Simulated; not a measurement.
# 1H-TaS₂ trilayer: X-ray emission and the states behind it

1H-TaS₂ trilayer, a = 3.263 Å in the plane. Calculated with the PBEsol functional (a plane-wave cutoff of 420 eV and 12 × 12 × 1 k-points). Each emission line was made from the density of states around the emitting atom, broadened by 0.8 eV (Gaussian, full width), by the core hole's lifetime and by 0.05 eV more for each eV of depth, for the lifetime of the hole that is left in the band, without transition matrix elements; energies count from the Fermi level, not from the core level.

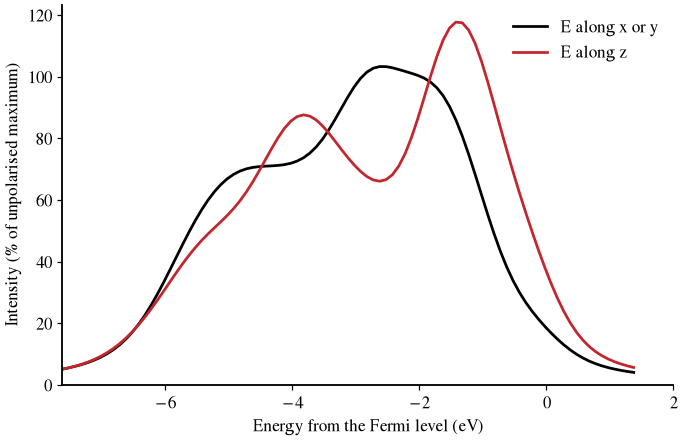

Peaks of over 60 % of a curve's maximum lie at −2.6 eV with E along x or y; −3.8 and −1.4 eV with E along z. The S K-beta line shows p states of S, and light polarised along an axis picks the p orbitals that point along it. The difference between the curves is the anisotropy of these orbitals in the crystal.

Spin–orbit coupling is left out; with Ta it would split and shift some states. The real material distorts into a charge-density wave below some temperature, which this small cell can't hold.

Measured cost: 2.4 min on 4 threads of Intel Xeon Platinum 8488C (Sapphire Rapids), shared host (SCF, states at listed k-points and DOS, PBEsol, spin-polarised, TaS2, 9 atoms, k-mesh 12×12×1, cutoff 420 eV).
